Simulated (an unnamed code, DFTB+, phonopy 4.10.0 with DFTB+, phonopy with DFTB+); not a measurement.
# SnS (F-43m): a ladder of cost for phonons, part 2 of 3

Aim: how near do cheap force models come to DFT for the phonons of SnS (F-43m)?

unnamed code; DFT PBEsol, scalar-relativistic, plane waves, PAW (first level; the others are named where they enter).

So far. Step 4 (Relaxing the cell and atoms): Little changed from the start: no atom moved by 0.005 Å and no cell edge by 0.1 %. Step 5 (Tight relaxation): The pressure is down to 7.3e-6 GPa, small enough for phonons.

## Step 6: Reference phonons by linear response

Linear response needs no supercell and no finite shift, so it serves as the reference.

The input, input.yaml:

```yaml
crystal:
  lattice:
    - [-3.2095555966, 0.0, 3.2095555966]
    - [0.0, 3.2095555966, 3.2095555966]
    - [-3.2095555966, 3.2095555966, 0.0]
  atoms:
    - { symbol: Sn, position: [0.0, 0.0, 0.0] }
    - { symbol: S, position: [0.75, 0.75, 0.75] }
kpoints:
  mp_grid: { grid: [12, 12, 12] }
hamiltonian:
  xc: pbesol
scf:
  occupations: { method: methfessel_paxton, width: 0.15 }
output:
  eigenvalues: true
phonons:
  method: dfpt
  qmesh: [3, 3, 3]
  temperatures: { t_max: 1000, t_step: 50 }
  qpath:
    path:
      - [[0.0, 0.0, 0.0], [0.0, 0.5, 0.5], [0.0, 0.625, 0.375]]
      - [[-0.375, 0.375, 0.0], [0.0, 0.0, 0.0], [0.0, 0.5, 0.0], [-0.25, 0.5, 0.25], [0.0, 0.5, 0.5]]
    npoints: 12
```

On the command line:

```bash
> dft run input.yaml --threads 2 --pin off --max-ram 5120MiB --backend cpu --events-out ev --progress --plain --runs-dir out
```

Numbers of over 12 decimals in the logs are rounded to 6 here.

The log of the run:

```text
Warning: phonons: the dynamical matrix that this run interpolates holds no multipole term above the dipole-dipole one, and a site of this crystal is no centre of inversion, so its interpolated transverse optical and acoustic branches and sound speeds can stay off near Gamma, and the density of states and the thermodynamics with them. What a run solves at a wave vector of phonons.qpoints, Gamma apart, where the deck admits one, is free of this, and under fd what a larger phonons.supercell samples
[...]
Crystal: 2 atoms, lattice volume = 66.125 Å³
Basis set: ecut = 420 eV, 1291 PW (Γ), exchange–correlation on 64×64×64 points (8 copies of the dense FFT grid, shifted against one another)
Bands: 14, of which v1, the nominal top of the filled ones, is band 10 counted from 1 (9 counted from 0)
Symmetry: 24 space group operations
k-points: 72 of 1728 (time reversal used)
[...]
SCF iter   1: F=—  HF=-6834.895025 eV  |F-HF|=—  |Δ(HF+E_count)|=         —  Δρ=2.28e-3  dr2=4.15e-3  ethr=1.77e-3  ⟨swp⟩=5.5  Hψ=5713  notcnv=0
[...]
SCF iter  10: F=-6834.893963 eV  HF=-6834.893963 eV  |F-HF|=2.09e-11  |Δ(HF+E_count)|=  3.39e-10  S|Δr|=    0.00e0  Δρ=8.35e-8  dr2=7.32e-12  ethr=1.00e-12  ⟨swp⟩=4.9  Hψ=4682  notcnv=0
SCF 1 converged in 10 iterations: F = -6834.893963 eV  dr2 = 7.32e-12
[...]
SCF iter   5: F=-6834.893963 eV  HF=-6834.893963 eV  |F-HF|=9.09e-13  |Δ(HF+E_count)|=  2.73e-12  S|Δr|=    0.00e0  Δρ=1.02e-7  dr2=3.51e-12  ethr=1.00e-12  ⟨swp⟩=2.7  Hψ=2715  notcnv=0
SCF 2 converged in 5 iterations: F = -6834.893963 eV  dr2 = 3.51e-12
phonons: the bands overlap, so this run is a metal and interpolates without the dipole-dipole term. If the crystal is really an insulator or semiconductor, its LO-TO splitting is missing
NSCF: frozen V_eff on 72 k-points
WARN: eigensolver did not converge in 3 slots of this pass, the one above among them; of largest residual over every band (k=3): 1 band(s) unlocked (lowest unlocked band 13, counted from 0; max residual 3.71e-6 eV among the unlocked bands, 3.71e-6 eV over every band); of lowest unlocked band (k=2): band 13
[...]
DFPT response loops at q = (0, 0, 0) (fractional): preconditioner auto → Kerker (q_TF=auto, 2.235 Å⁻¹) (partly filled bands, converged f_vac=0.098); β = 1.00, the filter's whole step (`scf.mixing.beta` (0.50) is not read by the response loops under this deck's `scf.mixing.preconditioner`; to damp them name `kerker` or `kerker_dos`, under which they read `scf.mixing.beta`, and type it under 1.00, their step now; both keys bind the ground state too); Broyden in place of MSR1
[...]
SCF converged after 10 iterations
[...]
Free energy (F): -6834.893963 eV
[...]
Internal energy: -6834.894820 eV  (E = F + TS)
E sigma→0 (E₀):  -6834.894177 eV
Entropy (-TS):   0.000858 eV (0.429 meV/atom)
Fermi energy:    5.300598 eV
[...]
--- Band table (eV; the first three rows and the last of 72) ---
  k-point 0: bands = [... 6 lower, 0.3628, 2.7182, 2.7182, 2.7182, 7.0163, 7.0163, 7.0163, 10.6033]
  k-point 1: bands = [... 6 lower, 0.1313, 2.6768, 2.6768, 2.8622, 6.9611, 7.0907, 7.0907, 10.9217]
  k-point 2: bands = [... 6 lower, -0.3936, 2.5702, 2.5702, 3.1055, 6.9674, 7.2768, 7.2768, 11.6024]
  k-point 71: bands = [... 6 lower, -2.2337, 1.1600, 1.2400, 5.3429, 7.2711, 7.2724, 9.5844, 10.5445]
--- Phonons (Γ-DFPT): 2 representative perturbations + reference (Σ response iterations 6) ---
  ASR residual: 1.133e-4 → 0.000e0 eV/Å²; symmetrization residual: 1.165e-5 eV/Å²
  ASR residual per site (eV/Å²): 1.13e-4 1.67e-5
  Γ frequencies (cm⁻¹): 0.00 0.00 0.00 152.30 152.30 152.30
--- Phonons (arbitrary-q DFPT): 4 irreducible q on the 3×3×3 mesh ---
  q = [0.0000, 0.0000, 0.0000] (star 1, of the zone-centre solve; hermiticity 1.08e-5, symmetrization 1.07e-11): -0.00 0.00 0.00 152.30 152.30 152.30
  q = [0.0000, 0.0000, 0.3333] (star 8, 2 solved perturbations on 936 of 1728 k-point pairs; hermiticity 2.25e-6, symmetrization 7.41e-12): -28.98 -28.98 74.77 138.02 138.02 186.17
  q = [0.0000, 0.3333, 0.3333] (star 6, 4 solved perturbations in 1608 linear systems a pass and spin channel, the states on 510 of 1728 k-point pairs; hermiticity 1.85e-6, symmetrization 4.50e-13): -99.22 -99.22 90.20 90.20 94.50 197.98
[...]
sum rule: each row above includes the acoustic sum rule's correction from the zone centre's row sums; it moved no ω² by more than (0.51 cm⁻¹)²
  mesh force constants: q→R imaginary residual 1.84e-16; ASR residual 1.133e-4 → 0.000e0 eV/Å²; symmetrization residual 3.553e-15 eV/Å²
  interpolated dispersion: 74 rows × 6 modes
  density of states and harmonic sums: on the 18×18×18 q-mesh, interpolated from the force constants of a 3×3×3 supercell (no non-analytic term)
  largest difference from the sums on the solved wave vectors: F 1.06e-2 eV, S 1.39e-5 and C_V 3.30e-6 eV/K
  zero-point energy: 0.030883 eV/cell   skipped modes (ω ≤ 0): 389, of them read as no rigid motion or as one in doubt: 386 (1.998e0 modes/cell left out, lowest -137.00 cm⁻¹)   left out of the sums: 3.33e-1 of the cell's modes: C_V's classical limit lies that fraction below 3 k_B per atom; for a crystal, a wire or a layer, F and S can be off by more, and a phonons.interpolated_qmesh denser along its periods is the remedy for the sampling
```

Run time: 3.2 min. Hardware: 2 threads of Intel Xeon Platinum 8488C (Sapphire Rapids), shared host; peak memory 2.1 GiB; 6.3 min of CPU time.

Numbers from this step:

```
sum-rule residual before enforcement                               : 1.13e-4 eV/Å²
lowest frequency on the path                                       : -137.0 cm⁻¹
share of modes beyond 3i cm⁻¹ on the dense interpolated mesh       : 0.3324
highest optical zone-centre mode (no LO-TO term)                   : 152.3 cm⁻¹
lowest optical zone-centre mode                                    : 152.3 cm⁻¹
lowest mode on the q mesh (acoustic ones at the zone centre apart) : -99.22 cm⁻¹
```

Frequencies (cm⁻¹) at each irreducible wavevector; negative means imaginary. Frequencies by wavevector:

```csv
q (fractions),star,mode 1,mode 2,mode 3,mode 4,mode 5,mode 6
0 0 0,1,0,0,0,152.3,152.3,152.3
0 0 0.3333,8,-28.98,-28.98,74.77,138,138,186.2
0 0.3333 0.3333,6,-99.22,-99.22,90.2,90.2,94.5,198
0 0.3333 -0.3333,12,-98.41,-63.32,85.28,100.9,114.1,184.8
```

No LO-TO term; unit eigenvectors of the mass-weighted matrix. Modes at Γ, with each element's share of the kinetic energy:

```csv
mode,frequency (cm⁻¹),symmetry,Sn %,S %
1,0.0,T2,79,21
2,0.0,T2,79,21
3,0.0,T2,79,21
4,152.3,T2,21,79
5,152.3,T2,21,79
6,152.3,T2,21,79
```

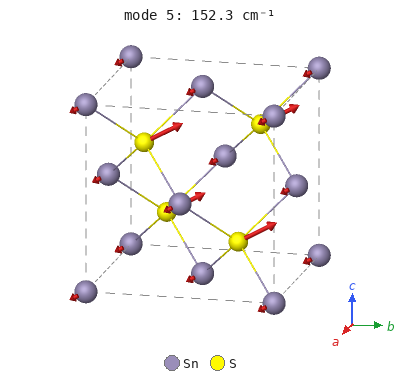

Displacement patterns of mode 5 at Γ; arrows are exaggerated. Bonds to atoms that aren't drawn are left out. Some periodic images of atoms are drawn too.

The lowest mode on the 3×3×3 mesh, acoustic ones at Γ apart, is imaginary, 99i cm⁻¹.

## Step 7: Forces on displaced supercells, DFTB+ GFN1-xTB

Moving one atom of a 3×3×3 supercell by 0.02 Å and reading all forces gives a row of force constants; symmetry keeps the number of cells small. Extended tight binding keeps a minimal basis and fitted matrix elements, to save cost against DFT; its parameters were fitted to molecules.

This step: GFN1-xTB tight binding, periodic (DFTB+ 25.1).

The input, forces.py:

```python
import os
import numpy as np
from ase.io import read, write
from ase.units import Rydberg
from ase.calculators.dftb import Dftb
from glob import glob

def calculator(label):
    return Dftb(label=label, directory=label, kpts={'size': (4, 4, 4), 'gamma': True}, Hamiltonian_='xTB', Hamiltonian_Method='GFN1-xTB', Hamiltonian_SCCTolerance=1e-8, Hamiltonian_MaxSCCIterations=200, Hamiltonian_Filling='Fermi { Temperature [K] = 1160 }', Hamiltonian_Mixer='Broyden { MixingParameter = 0.1 }')

forces = []
for name in sorted(glob('POSCAR-*')):
    atoms = read(name, format='vasp')
    atoms.calc = calculator(name.replace('POSCAR', 'disp'))
    forces.append(atoms.get_forces())
    print(name, 'energy', round(atoms.get_potential_energy(), 6), 'eV  largest force', round(float(abs(forces[-1]).max()), 5), 'eV/A', flush=True)
np.save('forces.npy', np.array(forces))
```

The input, POSCAR:

```
Sn S 
 1.0000000000000000
    -3.2095555965586069   -0.0000000000000000    3.2095555965586069
     0.0000000000000000    3.2095555965586069    3.2095555965586069
    -3.2095555965586069    3.2095555965586069   -0.0000000000000000
 Sn  S  
   1   1
Direct
  0.0000000000000000 -0.0000000000000000  0.0000000000000000
  0.7499999999999999  0.7499999999999999  0.7499999999999999
```

The input, displace.py:

```python
import phonopy
from phonopy.interface.calculator import read_crystal_structure, write_supercells_with_displacements
cell, info = read_crystal_structure('POSCAR', interface_mode='vasp')
ph = phonopy.Phonopy(cell, supercell_matrix=[3, 3, 3], primitive_matrix='P')
ph.generate_displacements(distance=0.02)
write_supercells_with_displacements('vasp', ph.supercell, ph.supercells_with_displacements)
ph.save('phonopy_disp.yaml')
print(len(ph.supercells_with_displacements), 'displaced supercells of', len(ph.supercell), 'atoms')
```

On the command line:

```bash
> python displace.py
> OMP_NUM_THREADS=2 python forces.py
```

The log of the run:

```text
POSCAR-001 energy -4645.270881 eV  largest force 0.07409 eV/A
POSCAR-002 energy -4645.271147 eV  largest force 0.05486 eV/A
```

The largest force components lie between 0.055 and 0.074 eV/Å.

## Step 8: From forces to phonons, DFTB+ GFN1-xTB

Forces over shifts give the constants, symmetry fills in the rest, and the drift of the forces is removed so that the acoustic modes vanish at Γ. Only wavevectors that fit the supercell are exact.

The input, phonons.py:

```python
import numpy as np
import phonopy

ph = phonopy.load('phonopy_disp.yaml', produce_fc=False, is_nac=False)
f = np.load('forces.npy')
ph.forces = f - f.mean(axis=1, keepdims=True)
ph.produce_force_constants()
ph.symmetrize_force_constants()
ph.run_mesh([3, 3, 3], is_gamma_center=True)
m = ph.get_mesh_dict()
for q, w, x in zip(m['qpoints'], m['weights'], m['frequencies']):
    print('q', np.round(q, 4), 'weight', w, 'THz', np.round(x, 3))
ph.run_mesh([15, 15, 15], is_gamma_center=True)
ph.run_thermal_properties(temperatures=[100, 300], cutoff_frequency=0.05)
for t, F, S, C in zip(*ph.thermal_properties.thermal_properties):
    print(f'T {t:.0f} K  F {F:.3f} kJ/mol  S {S:.3f} J/K/mol  Cv {C:.3f} J/K/mol')
```

On the command line:

```bash
> python phonons.py
```

The log of the run:

```text
<dir> DeprecationWarning: get_mesh_dict() is deprecated. Use the mesh property to access the Mesh result object; its qpoints, weights, frequencies, eigenvectors, and group_velocities attributes replace the dict keys.
  m = ph.get_mesh_dict()
q [0. 0. 0.] weight 1 THz [0.    0.    0.    5.889 5.889 5.889]
q [0.3333 0.     0.    ] weight 8 THz [0.914 0.914 3.087 5.464 5.464 7.776]
q [0.3333 0.3333 0.    ] weight 6 THz [0.848 0.848 3.394 4.553 4.553 8.093]
q [-0.3333  0.3333  0.    ] weight 12 THz [1.094 1.342 3.675 4.046 4.685 7.834]
T 100 K  F 2.752 kJ/mol  S 36.857 J/K/mol  Cv 34.356 J/K/mol
T 300 K  F -9.769 kJ/mol  S 82.132 J/K/mol  Cv 45.415 J/K/mol
```

Worked out from the results:

```
share of modes beyond 3i cm⁻¹ on the dense interpolated mesh       : 0.0486
lowest frequency on the path                                       : -29.44 cm⁻¹
highest optical zone-centre mode (no LO-TO term)                   : 196.4 cm⁻¹
lowest optical zone-centre mode                                    : 196.4 cm⁻¹
lowest mode on the q mesh (acoustic ones at the zone centre apart) : 28.28 cm⁻¹
```

No LO-TO term; unit eigenvectors of the mass-weighted matrix. Modes at Γ, with each element's share of the kinetic energy:

```csv
mode,frequency (cm⁻¹),symmetry,Sn %,S %
1,0.0,T2,79,21
2,0.0,T2,79,21
3,0.0,T2,79,21
4,196.4,T2,21,79
5,196.4,T2,21,79
6,196.4,T2,21,79
```

Frequencies (cm⁻¹) at each irreducible wavevector; negative means imaginary. Frequencies by wavevector:

```csv
q (fractions),star,mode 1,mode 2,mode 3,mode 4,mode 5,mode 6
0 0 0,1,0,0,0,196.4,196.4,196.4
0.3333 0 0,8,30.47,30.47,103,182.2,182.2,259.4
0.3333 0.3333 0,6,28.28,28.28,113.2,151.9,151.9,270
-0.3333 0.3333 0,12,36.48,44.78,122.6,134.9,156.3,261.3
```

Phonopy, no LO-TO term. The phonon branches at the labelled points (cm⁻¹):

```csv
point,branch 1,branch 2,branch 3,branch 4,branch 5,branch 6
Γ,0,0,0,196,196,196
X,47,47,110,110,138,271
U,29,50,117,135,140,264
jump to K,29,50,117,135,140,264
Γ,0,0,0,196,196,196
L,50,50,138,170,170,260
W,32,33,127,128,133,264
X,47,47,110,110,138,271
```

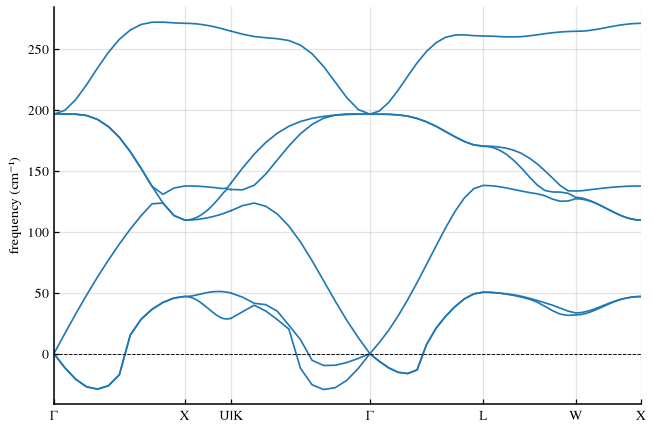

Phonon branches along the path.

The phonon density of states has structure finer than the step of the table below, so its rows give means over 20 cm⁻¹, whole bins alone (the curve runs from -39 to 290 cm⁻¹). Peaks (cm⁻¹: height): S 39.7: 0.0299, 166.0: 0.0253, 261.2: 0.0778; Sn -20.4: 0.0111, 41.8: 0.0457, 132.8: 0.0497.

Phonopy on the run's constants, 15x15x15 mesh, Gaussian sigma 2.4 cm-1. The phonon density of states by wavenumber; means over each step; values in 1/cm⁻¹/cell:

```csv
wavenumber (cm⁻¹),S,Sn
-20,0.00274,0.00785
0,0.00127,0.00348
20,0.00590,0.0122
40,0.0254,0.0389
60,0.00143,0.00377
80,5.7e-4,0.00319
100,8.7e-4,0.00607
120,0.00718,0.0278
140,0.0128,0.0241
160,0.0201,0.00972
180,0.0187,0.00710
200,0.00646,0.00207
220,0.00107,2.6e-4
240,0.00302,6.0e-4
260,0.0396,0.00238
280,0.00275,8.9e-5
```

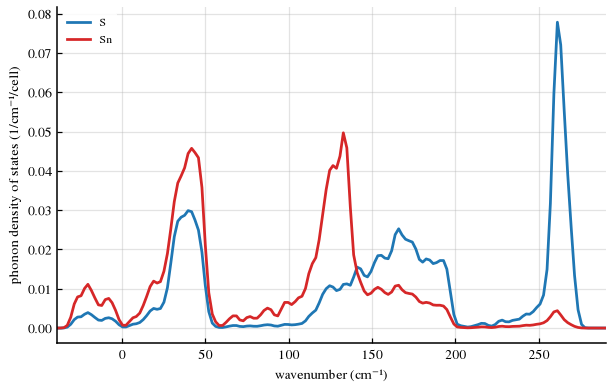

Phonon density of states, plotted against wavenumber.

The thermal lines of the log leave the imaginary modes out and are not taken as results.

The highest mode goes from 198 cm⁻¹ in the first level to 272 cm⁻¹ in the same cell, which was relaxed with PBEsol and not with GFN1-xTB. The imaginary modes of the first level are gone. Between the solved points the interpolation dips to 29i cm⁻¹, which a larger supercell would have to confirm.

## Step 9: Side by side: unnamed-code PBEsol and DFTB+ GFN1-xTB

Modes are matched by rank at each shared wavevector, so modes of unlike symmetry can be paired where their order differs.

Numbers from this step:

| Item | Value |
| --- | --- |
| root-mean-square difference | 71.83 cm⁻¹ |
| largest difference | 134.9 cm⁻¹ |
| root-mean-square difference on the path | 80 cm⁻¹ |
| largest difference on the path | 183.9 cm⁻¹ |

The 12 of 21 modes that differ most. Frequencies side by side:

```csv
q (reciprocal lattice),mode,unnamed-code PBEsol (cm⁻¹),DFTB+ GFN1-xTB (cm⁻¹)
0 0 0.3333,1,-28.98,30.47
0 0 0.3333,2,-28.98,30.47
0 0 0.3333,4,138,182.2
0 0 0.3333,6,186.2,259.4
0 0.3333 0.3333,1,-99.22,28.28
0 0.3333 0.3333,2,-99.22,28.28
0 0.3333 0.3333,4,90.2,151.9
0 0.3333 0.3333,5,94.5,151.9
0 0.3333 0.3333,6,198,270
0 0.3333 -0.3333,1,-98.41,36.48
0 0.3333 -0.3333,2,-63.32,44.78
0 0.3333 -0.3333,6,184.8,261.3
```

Lines: unnamed-code PBEsol. The phonon branches at the labelled points (cm⁻¹):

```csv
point,branch 1,branch 2,branch 3,branch 4,branch 5,branch 6
Γ,0,0,0,152,152,152
X,-137,-137,74,74,114,193
U,-114,-88,81,86,115,187
K,-114,-88,81,86,115,187
Γ,0,0,0,152,152,152
L,9,9,111,133,133,182
W,-110,-90,81,85,116,185
X,-137,-137,74,74,114,193
```

The same for DFTB+ GFN1-xTB:

```csv
point,branch 1,branch 2,branch 3,branch 4,branch 5,branch 6
Γ,0,0,0,196,196,196
X,47,47,110,110,138,271
U,29,50,117,135,140,264
K,29,50,117,135,140,264
Γ,0,0,0,196,196,196
L,50,50,138,170,170,260
W,32,33,127,128,133,264
X,47,47,110,110,138,271
```

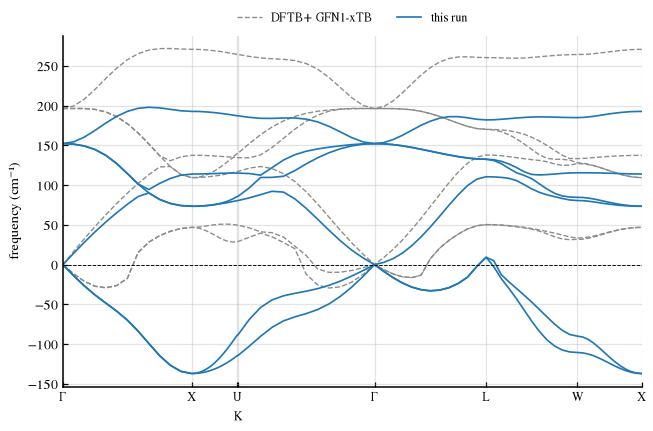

Phonon branches along the path; dashed: DFTB+ GFN1-xTB.

Differences on the mesh leave out the acoustic modes at Γ and count each listed wavevector once.

The largest difference on the solved modes is 134.9 cm⁻¹, 68 % of the first level's highest frequency, between 98i and 36 cm⁻¹ as paired by rank.

## Step 10: The level's own cell, DFTB+ GFN1-xTB

A level has its own equilibrium cell, which is sought here; levels that aren't relaxed below take the first one's cell. 

The input, relax.py:

```python
import os
import numpy as np
from ase.io import read, write
from ase.units import Rydberg
from ase.calculators.dftb import Dftb
from ase.constraints import FixSymmetry
from ase.optimize import BFGS
from ase.filters import FrechetCellFilter

def calculator(label):
    return Dftb(label=label, directory=label, kpts={'size': (12, 12, 12), 'gamma': True}, Hamiltonian_='xTB', Hamiltonian_Method='GFN1-xTB', Hamiltonian_SCCTolerance=1e-8, Hamiltonian_MaxSCCIterations=200, Hamiltonian_Filling='Fermi { Temperature [K] = 1160 }', Hamiltonian_Mixer='Broyden { MixingParameter = 0.1 }')

atoms = read('POSCAR')
atoms.set_constraint(FixSymmetry(atoms))
atoms.calc = calculator('relax')
opt = BFGS(FrechetCellFilter(atoms), trajectory='relax.traj')
if not opt.run(fmax=0.002, steps=60):
    raise RuntimeError('relaxation not converged')
print('cell', atoms.cell.cellpar().round(4), 'volume per atom', round(atoms.get_volume() / len(atoms), 4))
atoms.set_constraint()
if not os.environ.get('OMPI_COMM_WORLD_RANK', '0').strip('0'):
    write('POSCAR_relaxed', atoms, format='vasp', direct=True, parallel=False)
```

POSCAR is that of step 7.

On the command line:

```bash
> OMP_NUM_THREADS=2 python relax.py
```

The log of the run:

```text
[clock times left out]
Step          Energy          fmax
BFGS:    0     -172.047108        1.583119
BFGS:    1     -172.142110        1.178732
BFGS:    2     -172.207485        0.543923
BFGS:    3     -172.224741        0.016697
BFGS:    4     -172.224738        0.001136
cell [ 4.3893  4.3893  4.3893 60.     60.     60.    ] volume per atom 29.8983
```

Step by step:

```csv
step,energy less that of the first step (eV),volume (Å³)
1,0.0000,66.12
2,-0.0950,63.92
3,-0.1604,57.90
4,-0.1776,59.74
5,-0.1776,59.80
```

```csv
"conventional cell, symmetrised",before,after,change
a (Å),6.419,6.207,-3.3 %
b (Å),6.419,6.207,-3.3 %
c (Å),6.419,6.207,-3.3 %
volume (Å³/atom),33.06,29.90,-9.6 %
```

The relaxed structure:

```cif
data_structure
_symmetry_space_group_name_H-M 'P 1'
_symmetry_Int_Tables_number 1
_cell_length_a 4.3893
_cell_length_b 4.3893
_cell_length_c 4.3893
_cell_angle_alpha 60.000
_cell_angle_beta 60.000
_cell_angle_gamma 60.000
_cell_volume 59.80
loop_
_atom_site_label
_atom_site_type_symbol
_atom_site_fract_x
_atom_site_fract_y
_atom_site_fract_z
_atom_site_occupancy
Sn1 Sn 0.00000 0.00000 0.00000 1
S2 S 0.75000 0.75000 0.75000 1
```

Numbers from this step:

- volume per atom: 29.90 Å³

Its volume is 9.6 % below that of the first level.

## Step 11: Displaced cells, DFTB+ GFN1-xTB (own cell)

forces.py is that of step 7.

The input, POSCAR:

```
Sn S 
 1.0000000000000000
    -3.1037165999999989    0.0000000000000000    3.1037165999999989
     0.0000000000000000    3.1037165999999994    3.1037165999999989
    -3.1037165999999989    3.1037165999999989    0.0000000000000000
 Sn  S  
   1   1
Direct
 -0.0000000000000000  0.0000000000000000 -0.0000000000000000
  0.7500000000000002  0.7500000000000002  0.7499999999999998
```

displace.py is that of step 7.

On the command line:

```bash
> python displace.py
> OMP_NUM_THREADS=2 python forces.py
```

The log of the run:

```text
POSCAR-001 energy -4650.066389 eV  largest force 0.10873 eV/A
POSCAR-002 energy -4650.066713 eV  largest force 0.08575 eV/A
```

The largest force components lie between 0.086 and 0.11 eV/Å.

[end of part 2 of 3]

[Host names and launcher messages were left out of these logs when they were recorded.]

[Logs are printed without paths, hosts, clocks, repeated set-up lines and the standing remarks that a program may print on its own settings, such as how far it seeks lower states.]

[Hosts, paths, dates, database ids (printed as entryN), source tags and the programs' standing remarks are cut or masked in the printed files.]
